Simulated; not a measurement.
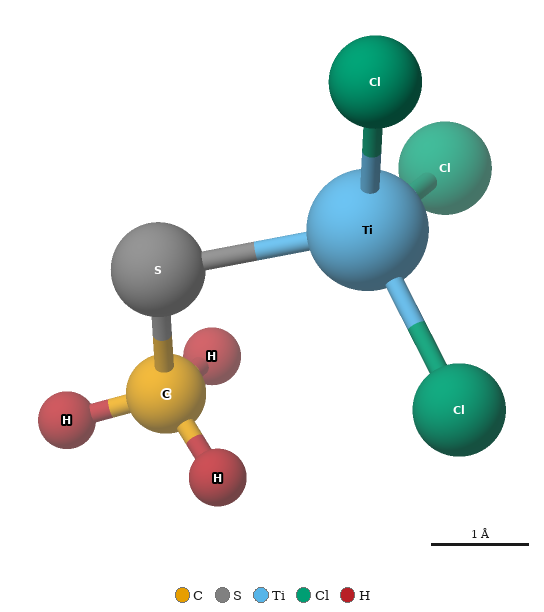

**Figure 1.** The structure (ball-and-stick view, seen at a tilt). Sticks mark near contacts. Bond lengths as drawn: Cl–Ti 2.17 to 2.18 Å, C–H 1.09 Å, C–S 1.82 Å and S–Ti 2.23 Å.

## CH3Cl3STi: single-point calculation

System: CH3Cl3STi.
Method: RKS PBE-QIDH (frozen core)/def2-TZVPP.

The geometry comes from this level: PBE0-D4/def2-TZVP.

Input:
```yaml
crystal:
  periodic: [false, false, false]
  atoms:
    - {symbol: C, position_ang: [0.082486, -1.403722, 0.789636]}
    - {symbol: S, position_ang: [1.293175, -0.472131, -0.199849]}
    - {symbol: Ti, position_ang: [0.055703, 1.294096, -0.778849]}
    - {symbol: Cl, position_ang: [-1.683620, 0.549381, -1.865352]}
    - {symbol: Cl, position_ang: [1.370260, 2.524265, -1.985847]}
    - {symbol: Cl, position_ang: [-0.603776, 2.266391, 1.059732]}
    - {symbol: H, position_ang: [-0.244045, -0.815920, 1.646453]}
    - {symbol: H, position_ang: [-0.772959, -1.686737, 0.177792]}
    - {symbol: H, position_ang: [0.591278, -2.301822, 1.139282]}
basis:
  gaussian: {orbitals: def2-TZVPP}
hamiltonian: {xc: {name: PBE-QIDH}}
```

Launched with:
```bash
dft run in.yaml --threads 8 --pin off --events-out ev --progress --plain --max-ram 18278MiB
```

What the program printed:
```
Functional definition: PBE-QIDH
  name "PBE-QIDH"
  cite "Brémond, Sancho-García, Pérez-Jiménez & Adamo, J. Chem. Phys. 141, 031101 (2014) doi:10.1063/1.4890314"
  cite "Perdew, Burke & Ernzerhof, Phys. Rev. Lett. 77, 3865 (1996) doi:10.1103/PhysRevLett.77.3865"
  parameter a = 3^(-1/3)
  parameter c = 1/3
  exchange = (1 - a)*pbe_x + a*exact_x
  correlation = (1 - c)*pbe_c + c*(mp2_os + mp2_ss)
1855 factors; integrals over basis functions are off by at most 8.2e-4 eV
mean field evaluation 1: about -72558.7437 eV, gradient 4.3e1 eV
mean field evaluation 2: about -72558.9876 eV, gradient 4.3e1 eV
mean field evaluation 4: about -72563.3499 eV, gradient 1.2e1 eV
mean field evaluation 8: about -72563.6826 eV, gradient 9.5e-1 eV
mean field evaluation 16: about -72563.6887 eV, gradient 4.8e-3 eV
mean field -72563.68869526 eV, -2666.6663741160 hartree, gradient 4.8e-6 eV, S^2 0.000000; 0 other end points of the search recorded, 0 dependent functions left out
26 core orbitals not correlated: weight in the atoms' cores, before any rotation towards them, 1.000 or more for the frozen orbitals, at most 0.000 for the correlated occupied ones
reference -72563.68871054 eV, -2666.6663746775 hartree; 23, 23 occupied and 256, 256 virtual orbitals, 1855 factors
second order -43.23922424 eV of doubles, -0.00000000 eV of singles
Total energy: -72578.10178528 eV, -2667.1960454049 hartree
```

Summary:

| quantity | value |
| --- | --- |
| outcome | converged |
| total energy | −72578.1018 eV |
| mean-field energy | −72563.6887 eV |
| SCF solution under orbital rotations | stable |
| hardware | 8 threads of Arm Neoverse V2, 23 GiB of memory available, shared host |
| wall time | 7.5 s (CPU time 54 s) |
| peak memory | 1.1 GiB |
